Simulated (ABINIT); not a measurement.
## PbBrCl (P4/nmm): G0W0 with and without spin-orbit coupling

Aim: spinor G0W0 for PbBrCl (P4/nmm) beside the scalar-relativistic result.

Program: ABINIT 10.8.3. Level of theory: PBEsol and many-body steps on it, plane waves. Results are calculated unless marked as measured.

### Step 1. The starting structure

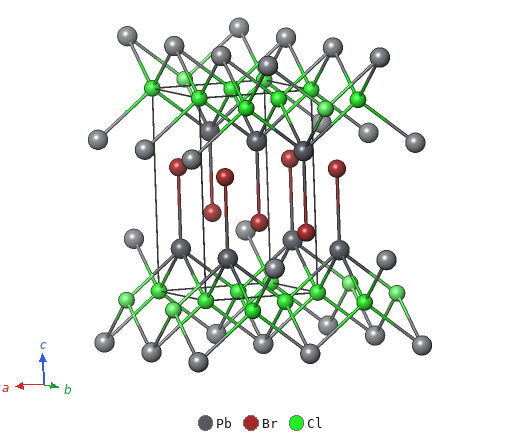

The cell as given, from a free direction (lead dark grey, bromine red, chlorine green). 1×2×1 cells are drawn. Some periodic images of atoms are drawn too.

The cell and positions are those that the Materials Project relaxed with its own functionals (PBE, PBE+U or r2SCAN), kept fixed. Spin-orbit coupling is left out unless a step names it.

### Step 2. Empty states on the mesh, 2×2×1 mesh, 143 bands

This step: ABINIT 10.8.3; DFT, PBEsol, plane waves, norm-conserving pseudopotentials.

The sums over transitions need many empty states on a uniform mesh; this step solves for them.

File run.abi:

```
acell 3*1.0 Angstrom
rprim 
  4.703055000000 0.000000000000 0.000000000000
  0.000000000000 4.703055000000 0.000000000000
  0.000000000000 0.000000000000 7.902407000000
ntypat 3
znucl 82 35 17
natom 6
typat 1 1 2 2 3 3
xred 
  0.500000000000 0.000000000000 0.766938000000
  0.000000000000 0.500000000000 0.233062000000
  0.000000000000 0.500000000000 0.635174000000
  0.500000000000 0.000000000000 0.364826000000
  0.000000000000 0.000000000000 0.000000000000
  0.500000000000 0.500000000000 0.000000000000
pp_dirpath "pseudos"
pseudos "Pb.upf, Br.upf, Cl.upf"
ecut 34
ngkpt 2 2 1
nshiftk 1
shiftk 0 0 0
kptopt 1
chksymbreak 0
iscf -2
irdden 1
istwfk *1
nband 143
nbdbuf 12
tolwfr 1e-09
nstep 60
prtvol 0
indata_prefix "in"
outdata_prefix "out"
tmpdata_prefix "tmp"
```

Command:

```sh
$ OMP_NUM_THREADS=1 mpirun -n 8 abinit run.abi > log
```

Numbers of over 12 decimals in the logs are rounded to 6 here.

Output:

```text
.Version 10.8.3 of ABINIT. v10.8.2 released Aug 2026.

 Symmetries : space group P4/n m m (#129); Bravais tP (primitive tetrag.)
[... echo of the input left out ...]
== DATASET  1 ==================================================================
-   mpi_nproc: 8, omp_nthreads: 1 (-1 if OMP is not activated)
-    --> not optimal distribution: autoparal keyword recommended in input file <--

--- !DatasetInfo
iteration_state: {dtset: 1, }
dimensions: {natom: 6, nkpt: 3, mband: 143, nsppol: 1, nspinor: 1, nspden: 1, mpw: 11227, }
cutoff_energies: {ecut:  34.0, pawecutdg:  -1.0, }
[...]
1.18043    1.20523    1.20975    1.20975    1.21189    1.21239    1.23127    1.23127
   1.24720    1.26989    1.27628    1.27918    1.29004    1.29022    1.29084    1.30653
   1.30653    1.30943    1.30943    1.35216    1.36261    1.36269    1.37800
 prteigrs : prtvol=0 or 1, do not print more k-points.

== END DATASET(S) ==============================================================
================================================================================

 -outvars: echo values of variables after computation  --------
            nband         143
             nkpt           3
          spgroup         129
 [... the other variables as echoed above ...]

 Calculation completed.
```

It took 79 s on 8 MPI ranks of Arm Neoverse V1, shared host; peak memory 0.71 GiB; 10 min of CPU time.

Numbers from this step:

```
gap                                                           : 3.723 eV
k of the valence top                                          : 0.5, 0.5, 0
k of the conduction bottom                                    : 0.5, 0, 0
least direct gap                                              : 3.832 eV
k points computed                                             : 3
lowest point of the top converged band, above the valence top : 32.07 eV
```

On this mesh the gap is 3.723 eV.

The density comes from a self-consistent run that is not shown.

### Step 3. Screening, 2×2×1 mesh, 131 bands, screening to 98 eV

The RPA dielectric matrix is built and inverted for each q.

This step: RPA screening on PBEsol, plane waves, norm-conserving pseudopotentials.

Edit run.abi of step 2 so:

```diff
@@ -24,10 +24,11 @@
 chksymbreak 0
-iscf -2
-irdden 1
 istwfk *1
-nband 143
-nbdbuf 12
-tolwfr 1e-09
-nstep 60
-prtvol 0
+occopt 1
+irdwfk 1
+optdriver 3
+nband 131
+ecuteps 3.6
+inclvkb 0
+awtr 1
+symchi 1
 indata_prefix "in"
```

Output:

```text
.Version 10.8.3 of ABINIT. v10.8.2 released Aug 2026.

 Symmetries : space group P4/n m m (#129); Bravais tP (primitive tetrag.)
[... echo of the input left out ...]
== DATASET  1 ==================================================================
-   mpi_nproc: 8, omp_nthreads: 1 (-1 if OMP is not activated)

--- !DatasetInfo
iteration_state: {dtset: 1, }
dimensions: {natom: 6, nkpt: 3, mband: 131, nsppol: 1, nspinor: 1, nspden: 1, mpw: 11227, }
cutoff_energies: {ecut:  34.0, pawecutdg:  -1.0, }
electrons: {nelect:   9.20000000E+01, charge:   0.00000000E+00, occopt:   1.00000000E+00, tsmear:   1.00000000E-02, }

 SCREENING: Calculation of the susceptibility and dielectric matrices

 Based on a program developped by R.W. Godby, V. Olevano, G. Onida, and L. Reining.
 Incorporated in ABINIT by V. Olevano, G.-M. Rignanese, and M. Torrent.
.Using double precision arithmetic ; gwpc =  8

[... cell and pseudopotentials left out ...]
--------------------------------------------------------------------------------

 ==== K-mesh for the wavefunctions ====
 Number of points in the irreducible wedge :     3
[... list of points left out ...]
 Together with 16 symmetry operations and time-reversal symmetry
 yields     4 points in the full Brillouin Zone.

 ==== Q-mesh for the screening function ====
 Number of points in the irreducible wedge :     3
[... list of points left out ...]
 Together with 16 symmetry operations and time-reversal symmetry
 yields     4 points in the full Brillouin Zone.

 setmesh: FFT mesh size selected  =    32x   32x   54
          total number of points  =        55296

 vcoul_init : cutoff-mode = AUXILIARY_FUNCTION
 q-points for optical limit:   1
     1)      0.000010    0.000020    0.000030

- screening: taking advantage of time-reversal symmetry
- Maximum band index for partially occupied states nbvw = 46
- Remaining bands to be divided among processors   nbcw = 85
- Number of bands treated by each node ~10

 Number of electrons calculated from density =   92.0000; Expected =   92.0000
 average of density, n =  0.077996
 r_s =    1.4519
 omega_plasma =   26.9396 [eV]

 calculating chi0 at frequencies [eV] :
  1    0.000000E+00    0.000000E+00
  2    0.000000E+00    2.693962E+01

--------------------------------------------------------------------------------
  q-point number  1        q = ( 0.000000, 0.000000, 0.000000) [r.l.u.]
--------------------------------------------------------------------------------
[... chi0 elements left out ...]
 For q-point:  0.000010 0.000020 0.000030
  dielectric constant =   5.7675
  dielectric constant without local fields =   6.6853

  Average fulfillment of the sum rule on Im[epsilon] for q-point    1 :     41.66  [%]
[... wings left out ...]
  q-point number  2        q = ( 0.500000, 0.000000, 0.000000) [r.l.u.]
--------------------------------------------------------------------------------
[... chi0 elements left out ...]
  Average fulfillment of the sum rule on Im[epsilon] for q-point    2 :     45.13  [%]

 [... 1 further q-points ...]
```

Elapsed: 11 s, on 8 MPI ranks; peak memory 2 GiB; 87 s of CPU time.

Numbers from this step:

```
ε∞ with local fields, on this mesh, along the program's q direction : 5.768
the same without local fields                                       : 6.685
plasma frequency                                                    : 26.94 eV
plane waves in the screening matrix                                 : 385
```

Local fields lower ε∞ by 14 %. On a Γ-centred mesh this coarse the value itself is usually too large, while a short band sum pulls it down.

### Step 4. Scalar-relativistic

The self-energy is evaluated for the states that the input lists, and the levels follow from it, in one-shot runs by the linearised quasiparticle equation.

This step: G0W0 on PBEsol, plane waves, norm-conserving pseudopotentials.

Edit run.abi of step 3 so:

```diff
@@ -27,8 +27,19 @@
 irdwfk 1
-optdriver 3
+optdriver 4
 nband 131
+gwcalctyp 0
+ecutsigx 34
+symsigma 1
+nkptgw 3
+kptgw 
+  0.5000000000 0.5000000000 0.0000000000
+  0.5000000000 0.0000000000 0.0000000000
+  0.0000000000 0.0000000000 0.0000000000
+bdgw 
+  45 48
+  45 48
+  44 49
 ecuteps 3.6
-inclvkb 0
-awtr 1
-symchi 1
+irdscr 1
+ppmodel 1
 indata_prefix "in"
```

Output:

```text
.Version 10.8.3 of ABINIT. v10.8.2 released Aug 2026.

 Symmetries : space group P4/n m m (#129); Bravais tP (primitive tetrag.)
[... echo of the input left out ...]
== DATASET  1 ==================================================================
-   mpi_nproc: 8, omp_nthreads: 1 (-1 if OMP is not activated)

--- !DatasetInfo
iteration_state: {dtset: 1, }
dimensions: {natom: 6, nkpt: 3, mband: 131, nsppol: 1, nspinor: 1, nspden: 1, mpw: 11227, }
cutoff_energies: {ecut:  34.0, pawecutdg:  -1.0, }
electrons: {nelect:   9.20000000E+01, charge:   0.00000000E+00, occopt:   1.00000000E+00, tsmear:   1.00000000E-02, }

 SIGMA: Calculation of the GW corrections

 Based on a program developped by R.W. Godby, V. Olevano, G. Onida, and L. Reining.
 Incorporated in ABINIT by V. Olevano, G.-M. Rignanese, and M. Torrent.
.Using double precision arithmetic ; gwpc =  8

[... cell and pseudopotentials left out ...]
--------------------------------------------------------------------------------

 ==== K-mesh for the wavefunctions ====
 Number of points in the irreducible wedge :     3
[... list of points left out ...]
 Together with 16 symmetry operations and time-reversal symmetry
 yields     4 points in the full Brillouin Zone.

 ==== Q-mesh for screening function ====
 Number of points in the irreducible wedge :     3
[... list of points left out ...]
 Together with 16 symmetry operations and time-reversal symmetry
 yields     4 points in the full Brillouin Zone.

 vcoul_init : cutoff-mode = AUXILIARY_FUNCTION
 q-points for optical limit:   1
     1)      0.000010    0.000020    0.000030
 setmesh: FFT mesh size selected  =    48x   48x   80
          total number of points  =       184320

 Number of electrons calculated from density =   92.0000; Expected =   92.0000
 average of density, n =  0.077996
 r_s =    1.4519
 omega_plasma =   26.9396 [eV]

 === KS Band Gaps ===
  >>>> For spin  1
   Minimum direct gap =   3.8323 [eV], located at k-point      :   0.5000  0.0000  0.0000
   Fundamental gap    =   3.7234 [eV], Top of valence bands at :   0.5000  0.5000  0.0000
                                       Bottom of conduction at :   0.5000  0.0000  0.0000
 SIGMA fundamental parameters:
 PLASMON POLE MODEL  1
 number of plane-waves for SigmaX                11227
 number of plane-waves for SigmaC and W            385
 number of plane-waves for wavefunctions         11227
 number of bands                                   131
 number of independent spin polarizations            1
 number of spinorial components                      1
 number of k-points in IBZ                           3
 number of q-points in IBZ                           3
 number of symmetry operations                      16
 number of k-points in BZ                            4
 number of q-points in BZ                            4
 number of frequencies for dSigma/dE                 9
 frequency step for dSigma/dE [eV]                0.25
 number of omega for Sigma on real axis              0
 max omega for Sigma on real axis  [eV]           0.00
 zcut for avoiding poles [eV]                     0.10

 EPSILON^-1 parameters (SCR file):
 dimension of the eps^-1 matrix on file            385
 dimension of the eps^-1 matrix used               385
 number of plane-waves for wavefunctions         11227
 number of bands                                   131
 number of q-points in IBZ                           3
 number of frequencies                               2
 number of real frequencies                          1
 number of imag frequencies                          1

 matrix elements of self-energy operator (all in [eV])

 Perturbative Calculation

--- !SelfEnergy_ee
iteration_state: {dtset: 1, }
kpoint     : [   0.500,    0.500,    0.000, ]
spin       : 1
KS_gap     :    4.401
QP_gap     :    6.226
Delta_QP_KS:    1.825
data: !SigmaeeData |
     Band     E0 <VxcDFT>   SigX SigC(E0)      Z dSigC/dE  Sig(E)    E-E0       E
       45   2.656 -14.801 -19.239   3.263   0.793  -0.261 -15.732  -0.931   1.725
       46   2.656 -14.801 -19.239   3.263   0.793  -0.261 -15.732  -0.931   1.725
       47   7.057 -12.098  -8.061  -2.946   0.820  -0.220 -11.203   0.894   7.951
       48   7.057 -12.098  -8.061  -2.946   0.820  -0.220 -11.203   0.894   7.951

--- !SelfEnergy_ee
iteration_state: {dtset: 1, }
kpoint     : [   0.500,    0.000,    0.000, ]
spin       : 1
KS_gap     :    3.832
QP_gap     :    5.461
Delta_QP_KS:    1.629
data: !SigmaeeData |
     Band     E0 <VxcDFT>   SigX SigC(E0)      Z dSigC/dE  Sig(E)    E-E0       E
       45   2.547 -14.657 -18.849   3.204   0.791  -0.264 -15.438  -0.781   1.766
       46   2.547 -14.657 -18.849   3.204   0.791  -0.264 -15.438  -0.781   1.766
[...]
--- !SelfEnergy_ee
iteration_state: {dtset: 1, }
kpoint     : [   0.000,    0.000,    0.000, ]
spin       : 1
KS_gap     :    4.429
QP_gap     :    6.257
Delta_QP_KS:    1.828
data: !SigmaeeData |
     Band     E0 <VxcDFT>   SigX SigC(E0)      Z dSigC/dE  Sig(E)    E-E0       E
[...]
47   6.690 -11.588  -7.490  -3.022   0.823  -0.215 -10.702   0.886   7.576
       48   6.772 -11.684  -7.581  -2.926   0.820  -0.220 -10.718   0.965   7.738
       49   6.772 -11.684  -7.581  -2.926   0.820  -0.220 -10.718   0.965   7.738

 New Fermi energy :        1.680523E-01 Ha ,    4.572935E+00 eV

 === QP Band Gaps ===
  >>>> For spin  1
   Minimum direct gap =   5.4611 [eV], located at k-point      :   0.5000  0.0000  0.0000
   Fundamental gap    =   5.4611 [eV], Top of valence bands at :   0.5000  0.0000  0.0000
                                       Bottom of conduction at :   0.5000  0.0000  0.0000

== END DATASET(S) ==============================================================
================================================================================

 -outvars: echo values of variables after computation  --------
           etotal      0.0000000000E+00
            nband         131
             nkpt           3
          spgroup         129
 [... the other variables as echoed above ...]

 Calculation completed.
```

Run time: 12 s. Hardware: 8 MPI ranks; peak memory 1.5 GiB; 91 s of CPU time.

This step gave:

```
G0W0 gap on the points computed              : 5.461 eV
starting gap on the mesh                     : 3.723 eV
k of the valence top                         : 0.5, 0, 0
k of the conduction bottom                   : 0.5, 0, 0
Z at the valence top                         : 0.791
Z at the conduction bottom                   : 0.82
least direct G0W0 gap on the computed points : 5.461 eV
```

The gap on the mesh goes from 3.72 eV to 5.46 eV, a correction of +1.74 eV.

### Step 5. Empty states on the mesh, 2×2×1 mesh, 288 bands

This step: DFT, PBEsol with spin-orbit coupling, plane waves, norm-conserving pseudopotentials.

Edit run.abi of step 4 so:

```diff
@@ -19,2 +19,3 @@
 ecut 34
+nspinor 2
 ngkpt 2 2 1
@@ -24,22 +25,10 @@
 chksymbreak 0
+iscf -2
+irdden 1
 istwfk *1
-occopt 1
-irdwfk 1
-optdriver 4
-nband 131
-gwcalctyp 0
-ecutsigx 34
-symsigma 1
-nkptgw 3
-kptgw 
-  0.5000000000 0.5000000000 0.0000000000
-  0.5000000000 0.0000000000 0.0000000000
-  0.0000000000 0.0000000000 0.0000000000
-bdgw 
-  45 48
-  45 48
-  44 49
-ecuteps 3.6
-irdscr 1
-ppmodel 1
+nband 288
+nbdbuf 26
+tolwfr 1e-09
+nstep 60
+prtvol 0
 indata_prefix "in"
```

Output:

```text
.Version 10.8.3 of ABINIT. v10.8.2 released Aug 2026.

 Symmetries : space group P4/n m m (#129); Bravais tP (primitive tetrag.)
[... echo of the input left out ...]
== DATASET  1 ==================================================================
-   mpi_nproc: 8, omp_nthreads: 1 (-1 if OMP is not activated)
-    --> not optimal distribution: autoparal keyword recommended in input file <--

--- !DatasetInfo
iteration_state: {dtset: 1, }
dimensions: {natom: 6, nkpt: 3, mband: 288, nsppol: 1, nspinor: 2, nspden: 1, mpw: 11227, }
cutoff_energies: {ecut:  34.0, pawecutdg:  -1.0, }
[...]
1.30583    1.30583    1.30795    1.30795    1.31144    1.31144    1.34556    1.34557
   1.35626    1.35628    1.37108    1.37112    1.37785    1.37845    1.38494    1.39825
 prteigrs : prtvol=0 or 1, do not print more k-points.

== END DATASET(S) ==============================================================
================================================================================

 -outvars: echo values of variables after computation  --------
            nband         288
             nkpt           3
          spgroup         129
 [... the other variables as echoed above ...]

 Calculation completed.
```

The job ended after 10 min (8 MPI ranks; peak memory 1.1 GiB).

This step gave:

```
gap                                                           : 2.871 eV
k of the valence top                                          : 0.5, 0.5, 0
k of the conduction bottom                                    : 0, 0, 0
least direct gap                                              : 3.031 eV
k points computed                                             : 3
lowest point of the top converged band, above the valence top : 32.07 eV
```

On this mesh the gap is 2.871 eV.

The density comes from a self-consistent run that is not shown, made with spin-orbit coupling and fully relativistic files.

### Step 6. Screening, 2×2×1 mesh, 262 bands, screening to 98 eV

This step: RPA screening on PBEsol with spin-orbit coupling, plane waves, norm-conserving pseudopotentials.

Edit run.abi of step 5 so:

```diff
@@ -25,10 +25,11 @@
 chksymbreak 0
-iscf -2
-irdden 1
 istwfk *1
-nband 288
-nbdbuf 26
-tolwfr 1e-09
-nstep 60
-prtvol 0
+occopt 1
+irdwfk 1
+optdriver 3
+nband 262
+ecuteps 3.6
+inclvkb 0
+awtr 1
+symchi 1
 indata_prefix "in"
```

Output:

```text
.Version 10.8.3 of ABINIT. v10.8.2 released Aug 2026.

 Symmetries : space group P4/n m m (#129); Bravais tP (primitive tetrag.)
[... echo of the input left out ...]
== DATASET  1 ==================================================================
-   mpi_nproc: 8, omp_nthreads: 1 (-1 if OMP is not activated)

--- !DatasetInfo
iteration_state: {dtset: 1, }
dimensions: {natom: 6, nkpt: 3, mband: 262, nsppol: 1, nspinor: 2, nspden: 1, mpw: 11227, }
cutoff_energies: {ecut:  34.0, pawecutdg:  -1.0, }
electrons: {nelect:   9.20000000E+01, charge:   0.00000000E+00, occopt:   1.00000000E+00, tsmear:   1.00000000E-02, }

 SCREENING: Calculation of the susceptibility and dielectric matrices

 Based on a program developped by R.W. Godby, V. Olevano, G. Onida, and L. Reining.
 Incorporated in ABINIT by V. Olevano, G.-M. Rignanese, and M. Torrent.
.Using double precision arithmetic ; gwpc =  8

[... cell and pseudopotentials left out ...]
--------------------------------------------------------------------------------

 ==== K-mesh for the wavefunctions ====
 Number of points in the irreducible wedge :     3
[... list of points left out ...]
 Together with 16 symmetry operations and time-reversal symmetry
 yields     4 points in the full Brillouin Zone.

 ==== Q-mesh for the screening function ====
 Number of points in the irreducible wedge :     3
[... list of points left out ...]
 Together with 16 symmetry operations and time-reversal symmetry
 yields     4 points in the full Brillouin Zone.

 setmesh: FFT mesh size selected  =    32x   32x   54
          total number of points  =        55296

 vcoul_init : cutoff-mode = AUXILIARY_FUNCTION
 q-points for optical limit:   1
     1)      0.000010    0.000020    0.000030

- screening: taking advantage of time-reversal symmetry
- Maximum band index for partially occupied states nbvw = 92
- Remaining bands to be divided among processors   nbcw = 170
- Number of bands treated by each node ~21

 Number of electrons calculated from density =   92.0000; Expected =   92.0000
 average of density, n =  0.077996
 r_s =    1.4519
 omega_plasma =   26.9396 [eV]

 calculating chi0 at frequencies [eV] :
  1    0.000000E+00    0.000000E+00
  2    0.000000E+00    2.693962E+01

--------------------------------------------------------------------------------
  q-point number  1        q = ( 0.000000, 0.000000, 0.000000) [r.l.u.]
--------------------------------------------------------------------------------
[... chi0 elements left out ...]
 For q-point:  0.000010 0.000020 0.000030
  dielectric constant =   6.3583
  dielectric constant without local fields =   7.3492

  Average fulfillment of the sum rule on Im[epsilon] for q-point    1 :     41.72  [%]
[... wings left out ...]
  q-point number  2        q = ( 0.500000, 0.000000, 0.000000) [r.l.u.]
--------------------------------------------------------------------------------
[... chi0 elements left out ...]
  Average fulfillment of the sum rule on Im[epsilon] for q-point    2 :     45.20  [%]

 [... 1 further q-points ...]
```

The job ended after 71 s (8 MPI ranks; peak memory 6.1 GiB; 9.5 min of CPU time).

Numbers from this step:

```yaml
eps_infinity_with_local_fields_on_this_mesh_along_the_program_s_q_direction: 6.358
the_same_without_local_fields: 7.349
plasma_frequency: 26.94 eV
plane_waves_in_the_screening_matrix: 385
```

(Part 1 of 2 ends here.)

[Paths, hosts, dates, memory and timing lines, banners, echoed tables and standing remarks are left out of the program output.]

[Logs are printed without paths, hosts, clocks, repeated set-up lines and the standing remarks that a program may print on its own settings, such as how far it seeks lower states.]

[Runs of the session that timed out or met a known fault of the program may be left out.]

[Hosts, paths, dates, database ids (printed as entryN), source tags and the programs' standing remarks are cut or masked in the printed files.]

[G0W0 gaps are taken among the corrected bands and points alone; a level outside them can change the order at an edge.]

[Where the unnamed code stands beside ABINIT at settings called matched, ABINIT's density can come from a denser mesh and the files from another edition; pairs whose starting gaps differed by over 0.03 eV were left out, so agreement reads better than it is.]
